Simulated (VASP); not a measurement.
# MgO: band edges, masses and strain, part 6 of 7

Aim: the gap of MgO, the masses at its band edges and their response to strain. The start is a computed cell from the Materials Project.

VASP 6.6.1, plane waves and PAW; the level of theory is named at each step.

So far, least gap on mesh and path (eV): step 3 (bands on a dense mesh) 2.92; step 6 (k-mesh 10×10×10, points per path segment 16) 2.92; step 8 (k-mesh 10×10×10, points per path segment 16, strain hydrostatic …) 3.03; step 14 (k-mesh 10×10×10, points per path segment 16, strain along x 0.5 …) 2.87.

**18. Bands of the strained cell**

Level of this step: PBEsol; plane waves and PAW (Mg, O) (VASP).

File INCAR:

```
SYSTEM = MgO
PREC = Accurate
ENCUT = 520
EDIFF = 1E-06
NELM = 100
ISMEAR = 0
SIGMA = 0.02
LREAL = .FALSE.
ALGO = Normal
GGA = PS
NBANDS = 16
LORBIT = 11
LWAVE = .FALSE.
LCHARG = .FALSE.
KPAR = 4
ISIF = 2
```

File POSCAR:

```
MgO
1.0
    2.9380209520      0.0000000000      0.0000000000
   -1.4690104760      2.5571227849      0.0000000000
    0.0000000000      0.0000000000      2.6796800000
Mg O
1 1
Direct
    0.0000000000      0.0000000000      0.0000000000
    0.3333333330      0.6666666670      0.5000000000
```

File KPOINTS:

```
Automatic mesh
0
Gamma
10 10 10
0 0 0
```

File KPOINTS_OPT:

```
Line mode
16
Line-mode
Reciprocal
  0.00000000   0.00000000   0.00000000 GAMMA
 -0.66501242   0.33250621   0.00000000 X

 -0.66501242   0.33250621   0.00000000 X
 -0.50000000   0.00000000   0.00000000 S

 -0.50000000   0.00000000   0.00000000 S
 -0.50000000   0.00000000   0.50000000 R

 -0.50000000   0.00000000   0.50000000 R
 -0.66501242   0.33250621   0.50000000 A

 -0.66501242   0.33250621   0.50000000 A
  0.00000000   0.00000000   0.50000000 Z

  0.00000000   0.00000000   0.50000000 Z
  0.00000000   0.00000000   0.00000000 GAMMA

  0.00000000   0.00000000   0.00000000 GAMMA
  0.00000000  -0.50000000   0.00000000 Y

  0.00000000  -0.50000000   0.00000000 Y
 -0.33498758  -0.33250621   0.00000000 X1

 -0.33498758  -0.33250621   0.00000000 X1
 -0.33498758  -0.33250621   0.50000000 A1

 -0.33498758  -0.33250621   0.50000000 A1
  0.00000000  -0.50000000   0.50000000 T

  0.00000000  -0.50000000   0.50000000 T
  0.00000000  -0.50000000   0.00000000 Y

  0.00000000   0.00000000   0.50000000 Z
  0.00000000  -0.50000000   0.50000000 T
```

The projector-augmented-wave data sets are Mg and O (PBE family, release 64).

Run with:

```
$ mpirun -np 4 vasp_std
```

The log of the run:

```text
[... set-up lines as in an earlier step ...]
 entering main loop
       N       E                     dE             d eps       ncg     rms          rms(c)
DAV:   1     0.161146282286E+02    0.16115E+02   -0.41935E+03  6648   0.439E+02
DAV:   2    -0.127831066756E+02   -0.28898E+02   -0.28172E+02  8064   0.114E+02
DAV:   3    -0.133777792301E+02   -0.59467E+00   -0.59443E+00  7304   0.131E+01
DAV:   4    -0.133791839230E+02   -0.14047E-02   -0.14047E-02  8016   0.711E-01
[...]
DAV:  10    -0.118135580772E+02    0.21353E-03   -0.59646E-04  7360   0.150E-01    0.126E-02
DAV:  11    -0.118135580806E+02   -0.33687E-08   -0.16675E-05  7376   0.180E-02    0.333E-03
DAV:  12    -0.118135588463E+02   -0.76569E-06   -0.47046E-07  5392   0.407E-03
   1 F= -.11813559E+02 E0= -.11813559E+02  d E =-.588046E-16
 Start KPOINTS_OPT (optional k-point list driver)
k-point batch [1-186\192]
       N       E                     dE             ncg
DAV:   1     0.145735608632E+04   -0.56924E+05     6528
DAV:   2    -0.366674686099E+04   -0.51241E+04     8216
DAV:   3    -0.377470638206E+04   -0.10796E+03     7152
DAV:   4    -0.377495585635E+04   -0.24947E+00     7832
DAV:   5    -0.377495666521E+04   -0.80886E-03     7256
DAV:   6    -0.377495666837E+04   -0.31599E-05     7272
DAV:   7    -0.377495666844E+04   -0.68128E-07     5552
k-point batch [187-192\192]
       N       E                     dE             ncg
DAV:   1     0.580658369898E+05   -0.24327E+04      224
DAV:   2     0.579221461363E+05   -0.14369E+03      264
DAV:   3     0.579196480452E+05   -0.24981E+01      256
DAV:   4     0.579196423152E+05   -0.57299E-02      264
DAV:   5     0.579196422977E+05   -0.17532E-04      272
DAV:   6     0.579196422976E+05   -0.62617E-07      208
```

Elapsed: 7.8 s, on 4 MPI ranks of Intel Xeon 6975P-C (Granite Rapids), shared host; peak memory 0.81 GiB; 27 s of CPU time.

Parts of OUTCAR (step 18):

```text
  Total       -0.5848708     -0.7304298     -0.5487422      0.0000000      0.0000000      0.0000000
  in kB      -46.5458659    -58.1299123    -43.6706409      0.0000000      0.0000000      0.0000000
  external PRESSURE =     -49.4488064 kB  Pullay stress =       0.0000000 kB

 POSITION                                       TOTAL-FORCE (eV/Angst)
 -----------------------------------------------------------------------------------
      0.00000      0.00000      0.00000        -0.000000     -0.000820      0.000000
     -0.00000      1.70475      1.33984         0.000000      0.000820      0.000000
 -----------------------------------------------------------------------------------
    total drift:                                0.000002      0.000504     -0.000000

  FREE ENERGIE OF THE ION-ELECTRON SYSTEM (eV)
  ---------------------------------------------------
  free  energy   TOTEN  =       -11.8135588463 eV

  energy  without entropy=      -11.8135588463  energy(sigma->0) =      -11.81355885

[... 2 parts as in an earlier step ...]

[... 1 further part left out ...]
[key lines of the parts left out:]
E-fermi :   3.2629
```

Electronic bands along the path, in eV, zero at the valence-band top; v1 is the highest filled band, c1 the lowest empty one:

```
    point     v3     v2     v1    c1     c2
        Γ  -0.65  -0.62  -0.40  2.87  11.67
        X  -3.74  -3.73   0.00  8.29  11.11
        S  -4.93  -1.36  -0.05  6.40  10.40
        R  -3.75  -3.39  -0.86  5.69  11.18
        A  -3.55  -2.53  -2.50  6.19  10.37
        Z  -5.39  -0.13  -0.11  8.08   8.89
        Γ  -0.65  -0.62  -0.40  2.87  11.67
        Y  -4.95  -1.32  -0.05  6.45  10.37
       X1  -3.74  -3.73   0.00  8.29  11.11
       A1  -3.55  -2.53  -2.50  6.19  10.37
        T  -3.76  -3.40  -0.83  5.65  11.25
        Y  -4.95  -1.32  -0.05  6.45  10.37
jump to Z  -5.39  -0.13  -0.11  8.08   8.89
        T  -3.76  -3.40  -0.83  5.65  11.25
```

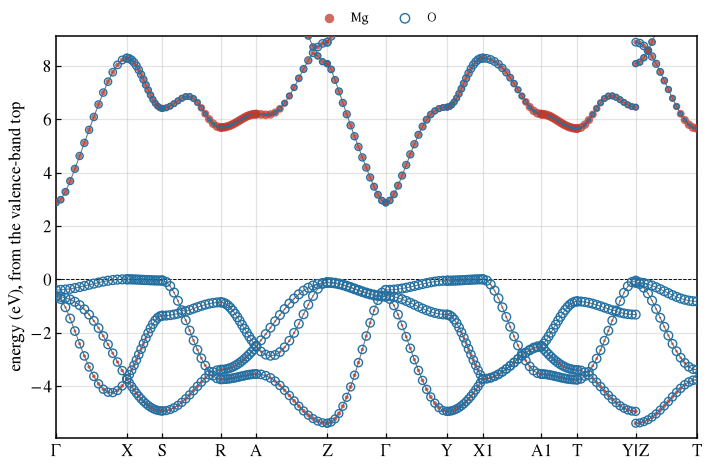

Electronic bands along the path; dots are coloured as in the legend, and their area grows with the weight.

For the least gap on mesh and path, step 6 gave 2.92 eV; this run, with strain along y 0.5 %, gives 2.87 eV.

**19. Strained cell, atoms relaxed**

INCAR, as its differences from that of step 18:

```diff
@@ -10,3 +10,3 @@
 GGA = PS
-NBANDS = 16
+NBANDS = 10
 LORBIT = 11
@@ -15,2 +15,5 @@
 KPAR = 4
+IBRION = 2
+NSW = 30
 ISIF = 2
+EDIFFG = -0.003
```

File POSCAR:

```
MgO
1.0
    2.9380209520      0.0000000000      0.0000000000
   -1.4690104760      2.5444007810      0.0000000000
    0.0000000000      0.0000000000      2.6662816000
Mg O
1 1
Direct
    0.0000000000      0.0000000000      0.0000000000
    0.3333333330      0.6666666670      0.5000000000
```

KPOINTS is that of step 18.

Run with:

```
$ mpirun -np 4 vasp_std
```

The log of the run:

```text
[... set-up lines as in an earlier step ...]
 entering main loop
       N       E                     dE             d eps       ncg     rms          rms(c)
DAV:   1     0.136043960941E+02    0.13604E+02   -0.45183E+03  1914   0.700E+02
DAV:   2    -0.127885327929E+02   -0.26393E+02   -0.25990E+02  1886   0.137E+02
DAV:   3    -0.133848852914E+02   -0.59635E+00   -0.59586E+00  2028   0.190E+01
DAV:   4    -0.133862541579E+02   -0.13689E-02   -0.13688E-02  1862   0.103E+00
[...]
DAV:  10    -0.118184826950E+02    0.17349E-03   -0.81296E-04  1776   0.237E-01    0.137E-02
DAV:  11    -0.118184824847E+02    0.21032E-06   -0.11564E-05  1830   0.236E-02    0.595E-03
DAV:  12    -0.118184834096E+02   -0.92493E-06   -0.55647E-07   996   0.666E-03
   1 F= -.11818483E+02 E0= -.11818483E+02  d E =-.118185E+02
[...]
reached required accuracy - stopping structural energy minimisation
```

Elapsed: 2.2 s, on 4 MPI ranks; peak memory 0.57 GiB; 6.2 s of CPU time.

OUTCAR, selected parts (step 19):

```text
  Total       -0.5502021     -0.5502021     -0.2310732     -0.0000000      0.0000000      0.0000000
  in kB      -44.2268911    -44.2268911    -18.5743518     -0.0000000      0.0000000      0.0000000
  external PRESSURE =     -35.6760447 kB  Pullay stress =       0.0000000 kB

 POSITION                                       TOTAL-FORCE (eV/Angst)
 -----------------------------------------------------------------------------------
      0.00000      0.00000      0.00000         0.000000     -0.000000      0.000000
     -0.00000      1.69627      1.33314        -0.000000      0.000000      0.000000
 -----------------------------------------------------------------------------------
    total drift:                                0.000002     -0.000001     -0.000000

  FREE ENERGIE OF THE ION-ELECTRON SYSTEM (eV)
  ---------------------------------------------------
  free  energy   TOTEN  =       -11.8184834096 eV

  energy  without entropy=      -11.8184834096  energy(sigma->0) =      -11.81848341

[... 2 parts as in an earlier step ...]

[... 2 further parts left out ...]
[key lines of the parts left out:]
E-fermi :   3.3632
```

**20. Bands of the strained cell**

INCAR, as its differences from that of step 19:

```diff
@@ -10,3 +10,3 @@
 GGA = PS
-NBANDS = 10
+NBANDS = 16
 LORBIT = 11
@@ -15,5 +15,2 @@
 KPAR = 4
-IBRION = 2
-NSW = 30
 ISIF = 2
-EDIFFG = -0.003
```

POSCAR is that of step 19.

KPOINTS is that of step 19.

File KPOINTS_OPT:

```
Line mode
16
Line-mode
Reciprocal
  0.00000000   0.00000000   0.00000000 GAMMA
  0.50000000   0.00000000   0.00000000 M

  0.50000000   0.00000000   0.00000000 M
  0.33333333   0.33333333   0.00000000 K

  0.33333333   0.33333333   0.00000000 K
  0.00000000   0.00000000   0.00000000 GAMMA

  0.00000000   0.00000000   0.00000000 GAMMA
  0.00000000   0.00000000   0.50000000 A

  0.00000000   0.00000000   0.50000000 A
  0.50000000   0.00000000   0.50000000 L

  0.50000000   0.00000000   0.50000000 L
  0.33333333   0.33333333   0.50000000 H

  0.33333333   0.33333333   0.50000000 H
  0.00000000   0.00000000   0.50000000 A

  0.50000000   0.00000000   0.50000000 L
  0.50000000   0.00000000   0.00000000 M

  0.33333333   0.33333333   0.00000000 K
  0.33333333   0.33333333   0.50000000 H
```

Run with:

```
$ mpirun -np 4 vasp_std
```

The log of the run:

```text
[... set-up lines as in an earlier step ...]
 entering main loop
       N       E                     dE             d eps       ncg     rms          rms(c)
DAV:   1     0.154445998454E+02    0.15445E+02   -0.41146E+03  2968   0.438E+02
DAV:   2    -0.128300090575E+02   -0.28275E+02   -0.27583E+02  3640   0.114E+02
DAV:   3    -0.133849925060E+02   -0.55498E+00   -0.55479E+00  3264   0.129E+01
DAV:   4    -0.133862550035E+02   -0.12625E-02   -0.12625E-02  3648   0.689E-01
[...]
DAV:  10    -0.118184819540E+02    0.19327E-03   -0.56566E-04  3240   0.146E-01    0.119E-02
DAV:  11    -0.118184825583E+02   -0.60427E-06   -0.15244E-05  3368   0.173E-02    0.321E-03
DAV:  12    -0.118184835043E+02   -0.94595E-06   -0.47735E-07  2288   0.411E-03
   1 F= -.11818484E+02 E0= -.11818484E+02  d E =-.213514E-20
 Start KPOINTS_OPT (optional k-point list driver)
k-point batch [1-84\144]
       N       E                     dE             ncg
DAV:   1     0.908038222311E+03   -0.18604E+05     2848
DAV:   2    -0.147324733308E+04   -0.23813E+04     3560
DAV:   3    -0.153059424880E+04   -0.57347E+02     3248
DAV:   4    -0.153072383134E+04   -0.12958E+00     3528
DAV:   5    -0.153072425136E+04   -0.42002E-03     3264
DAV:   6    -0.153072425307E+04   -0.17040E-05     3320
DAV:   7    -0.153072425309E+04   -0.24183E-07     2576
k-point batch [85-144\144]
       N       E                     dE             ncg
DAV:   1     0.863862904395E+04   -0.23482E+05     2104
DAV:   2     0.703071340558E+04   -0.16079E+04     2656
DAV:   3     0.699835919179E+04   -0.32354E+02     2360
DAV:   4     0.699827967782E+04   -0.79514E-01     2552
DAV:   5     0.699827943368E+04   -0.24414E-03     2408
DAV:   6     0.699827943277E+04   -0.90566E-06     2368
```

The job ended after 4.6 s (4 MPI ranks; peak memory 0.66 GiB).

Parts of OUTCAR (step 20):

```text
  Total       -0.5519791     -0.5519791     -0.2329634      0.0000000      0.0000000      0.0000000
  in kB      -44.3697327    -44.3697327    -18.7262983      0.0000000      0.0000000      0.0000000
  external PRESSURE =     -35.8219212 kB  Pullay stress =       0.0000000 kB

 POSITION                                       TOTAL-FORCE (eV/Angst)
 -----------------------------------------------------------------------------------
      0.00000      0.00000      0.00000         0.000000      0.000000      0.000000
     -0.00000      1.69627      1.33314        -0.000000      0.000000      0.000000
 -----------------------------------------------------------------------------------
    total drift:                                0.000002     -0.000001     -0.000000

  FREE ENERGIE OF THE ION-ELECTRON SYSTEM (eV)
  ---------------------------------------------------
  free  energy   TOTEN  =       -11.8184835043 eV

  energy  without entropy=      -11.8184835043  energy(sigma->0) =      -11.81848350

[... 2 parts as in an earlier step ...]

[... 1 further part left out ...]
[key lines of the parts left out:]
E-fermi :   3.3745
```

Electronic bands along the path, in eV, zero at the valence-band top; v1 is the highest filled band, c1 the lowest empty one:

```
    point     v3     v2     v1    c1     c2
        Γ  -0.67  -0.67  -0.40  2.93  11.70
        M  -5.01  -1.39  -0.05  6.44  10.48
        K  -3.80  -3.80   0.00  8.32  11.19
        Γ  -0.67  -0.67  -0.40  2.93  11.70
        A  -5.45  -0.15  -0.15  8.13   8.97
        L  -3.81  -3.44  -0.89  5.70  11.24
        H  -3.61  -2.57  -2.55  6.21  10.46
        A  -5.45  -0.15  -0.15  8.13   8.97
jump to L  -3.81  -3.44  -0.89  5.70  11.24
        M  -5.01  -1.39  -0.05  6.44  10.48
jump to K  -3.80  -3.80   0.00  8.32  11.19
        H  -3.61  -2.57  -2.55  6.21  10.46
```

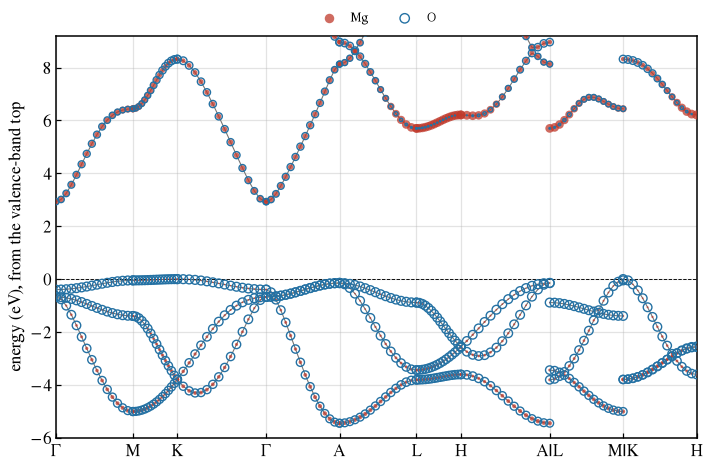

Electronic bands along the path; dots are coloured as in the legend, and their area grows with the weight.

For the least gap on mesh and path, step 6 gave 2.92 eV; this run, with strain along z -0.5 %, gives 2.93 eV.

**21. Strained cell, atoms relaxed**

INCAR, as its differences from that of step 20:

```diff
@@ -10,3 +10,3 @@
 GGA = PS
-NBANDS = 16
+NBANDS = 10
 LORBIT = 11
@@ -15,2 +15,5 @@
 KPAR = 4
+IBRION = 2
+NSW = 30
 ISIF = 2
+EDIFFG = -0.003
```

POSCAR, as its differences from that of step 20:

```diff
@@ -4,3 +4,3 @@
    -1.4690104760      2.5444007810      0.0000000000
-    0.0000000000      0.0000000000      2.6662816000
+    0.0000000000      0.0000000000      2.6930784000
 Mg O
```

KPOINTS is that of step 20.

Run with:

```
$ mpirun -np 4 vasp_std
```

The log of the run:

```text
[... set-up lines as in an earlier step ...]
 entering main loop
       N       E                     dE             d eps       ncg     rms          rms(c)
DAV:   1     0.119121296173E+02    0.11912E+02   -0.45876E+03  1992   0.703E+02
DAV:   2    -0.128843463152E+02   -0.24796E+02   -0.24222E+02  1840   0.135E+02
DAV:   3    -0.133758211980E+02   -0.49147E+00   -0.49123E+00  2040   0.175E+01
DAV:   4    -0.133770089219E+02   -0.11877E-02   -0.11877E-02  1842   0.961E-01
[...]
DAV:  10    -0.118130576303E+02    0.15949E-03   -0.73074E-04  1782   0.229E-01    0.143E-02
DAV:  11    -0.118130567645E+02    0.86574E-06   -0.11079E-05  1806   0.223E-02    0.582E-03
DAV:  12    -0.118130575849E+02   -0.82035E-06   -0.58518E-07   976   0.677E-03
   1 F= -.11813058E+02 E0= -.11813058E+02  d E =-.118131E+02
[...]
reached required accuracy - stopping structural energy minimisation
```

The job ended after 2.2 s (4 MPI ranks; peak memory 0.57 GiB; 6.1 s of CPU time).

Parts of OUTCAR (step 21):

```text
  Total       -0.5129805     -0.5129805     -0.8948844      0.0000000      0.0000000     -0.0000000
  in kB      -40.8246090    -40.8246090    -71.2177306      0.0000000      0.0000000     -0.0000000
  external PRESSURE =     -50.9556495 kB  Pullay stress =       0.0000000 kB

 POSITION                                       TOTAL-FORCE (eV/Angst)
 -----------------------------------------------------------------------------------
      0.00000      0.00000      0.00000         0.000000     -0.000000      0.000000
     -0.00000      1.69627      1.34654        -0.000000      0.000000      0.000000
 -----------------------------------------------------------------------------------
    total drift:                                0.000002     -0.000001     -0.000000

  FREE ENERGIE OF THE ION-ELECTRON SYSTEM (eV)
  ---------------------------------------------------
  free  energy   TOTEN  =       -11.8130575849 eV

  energy  without entropy=      -11.8130575849  energy(sigma->0) =      -11.81305758

[... 2 parts as in an earlier step ...]

[... 2 further parts left out ...]
[key lines of the parts left out:]
E-fermi :   3.1986
```

**22. Bands of the strained cell**

INCAR, as its differences from that of step 21:

```diff
@@ -10,3 +10,3 @@
 GGA = PS
-NBANDS = 10
+NBANDS = 16
 LORBIT = 11
@@ -15,5 +15,2 @@
 KPAR = 4
-IBRION = 2
-NSW = 30
 ISIF = 2
-EDIFFG = -0.003
```

POSCAR is that of step 21.

KPOINTS is that of step 21.

KPOINTS_OPT is that of step 20.

Run with:

```
$ mpirun -np 4 vasp_std
```

The log of the run:

```text
[... set-up lines as in an earlier step ...]
 entering main loop
       N       E                     dE             d eps       ncg     rms          rms(c)
DAV:   1     0.159731339725E+02    0.15973E+02   -0.41818E+03  3008   0.439E+02
DAV:   2    -0.127980334003E+02   -0.28771E+02   -0.28062E+02  3672   0.115E+02
DAV:   3    -0.133756668935E+02   -0.57763E+00   -0.57742E+00  3320   0.129E+01
DAV:   4    -0.133770090176E+02   -0.13421E-02   -0.13421E-02  3584   0.704E-01
[...]
DAV:  10    -0.118130562807E+02    0.20820E-03   -0.58158E-04  3232   0.148E-01    0.128E-02
DAV:  11    -0.118130567744E+02   -0.49369E-06   -0.17296E-05  3360   0.183E-02    0.331E-03
DAV:  12    -0.118130576389E+02   -0.86458E-06   -0.36925E-07  2360   0.367E-03
   1 F= -.11813058E+02 E0= -.11813058E+02  d E =-.434632E-27
 Start KPOINTS_OPT (optional k-point list driver)
k-point batch [1-84\144]
       N       E                     dE             ncg
DAV:   1     0.796616527541E+03   -0.18347E+05     2968
DAV:   2    -0.151147208308E+04   -0.23081E+04     3632
DAV:   3    -0.156384601052E+04   -0.52374E+02     3272
DAV:   4    -0.156396542626E+04   -0.11942E+00     3552
DAV:   5    -0.156396582519E+04   -0.39893E-03     3280
DAV:   6    -0.156396582686E+04   -0.16701E-05     3464
DAV:   7    -0.156396582688E+04   -0.18018E-07     2552
k-point batch [85-144\144]
       N       E                     dE             ncg
DAV:   1     0.848137932975E+04   -0.22603E+05     2112
DAV:   2     0.688168154178E+04   -0.15997E+04     2664
DAV:   3     0.685069733573E+04   -0.30984E+02     2400
DAV:   4     0.685062610353E+04   -0.71232E-01     2512
DAV:   5     0.685062587273E+04   -0.23079E-03     2360
DAV:   6     0.685062587186E+04   -0.87030E-06     2368
```

It took 4.6 s on 4 MPI ranks; peak memory 0.65 GiB; 15 s of CPU time.

OUTCAR, selected parts (step 22):

```text
  Total       -0.5145382     -0.5145382     -0.8965689     -0.0000000     -0.0000000      0.0000000
  in kB      -40.9485741    -40.9485741    -71.3517896     -0.0000000     -0.0000000      0.0000000
  external PRESSURE =     -51.0829793 kB  Pullay stress =       0.0000000 kB

 POSITION                                       TOTAL-FORCE (eV/Angst)
 -----------------------------------------------------------------------------------
      0.00000      0.00000      0.00000         0.000000      0.000000      0.000000
     -0.00000      1.69627      1.34654        -0.000000      0.000000      0.000000
 -----------------------------------------------------------------------------------
    total drift:                                0.000002     -0.000001     -0.000000

  FREE ENERGIE OF THE ION-ELECTRON SYSTEM (eV)
  ---------------------------------------------------
  free  energy   TOTEN  =       -11.8130576389 eV

  energy  without entropy=      -11.8130576389  energy(sigma->0) =      -11.81305764

[... 2 parts as in an earlier step ...]

[... 1 further part left out ...]
[key lines of the parts left out:]
E-fermi :   3.2511
```

The electronic bands at the labelled points (eV, zero at the valence-band top; v1 is the highest filled band, c1 the lowest empty one):

```
    point     v3     v2     v1    c1     c2
        Γ  -0.54  -0.54  -0.41  2.91  11.69
        M  -4.87  -1.26  -0.05  6.49  10.46
        K  -3.66  -3.66   0.00  8.35  11.24
        Γ  -0.54  -0.54  -0.41  2.91  11.69
        A  -5.36  -0.04  -0.04  8.18   8.89
        L  -3.70  -3.35  -0.78  5.68  11.30
        H  -3.49  -2.48  -2.45  6.20  10.41
        A  -5.36  -0.04  -0.04  8.18   8.89
jump to L  -3.70  -3.35  -0.78  5.68  11.30
        M  -4.87  -1.26  -0.05  6.49  10.46
jump to K  -3.66  -3.66   0.00  8.35  11.24
        H  -3.49  -2.48  -2.45  6.20  10.41
```

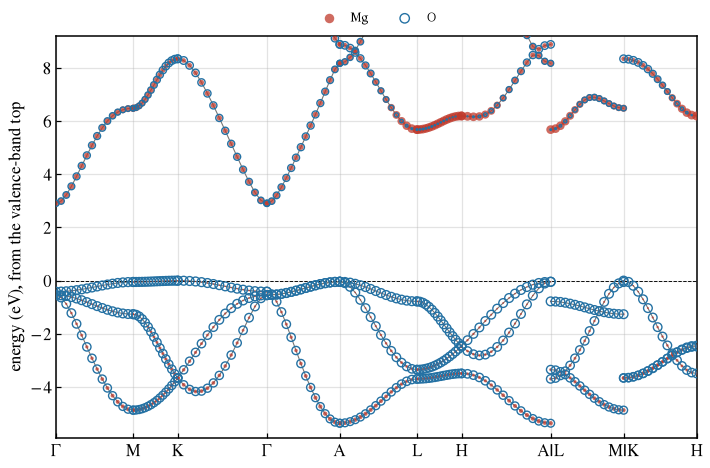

Electronic bands along the path; dots are coloured as in the legend, and their area grows with the weight.

Between step 6 and this run (strain along z 0.5 %) the value for the least gap on mesh and path moves from 2.92 eV to 2.91 eV.

(Continued in part 7 of 7.)

[Lines on the potential files, build, host, timing and source positions are cut from VASP's logs without a mark.]

[Logs are printed without paths, hosts, clocks, repeated set-up lines and the standing remarks that a program may print on its own settings, such as how far it seeks lower states.]

[Hosts, paths, dates, database ids (printed as entryN), source tags and the programs' standing remarks are cut or masked in the printed files.]

[In band tables of VASP the shares of atoms and orbitals are scaled to a sum of 1 inside the atoms' spheres.]
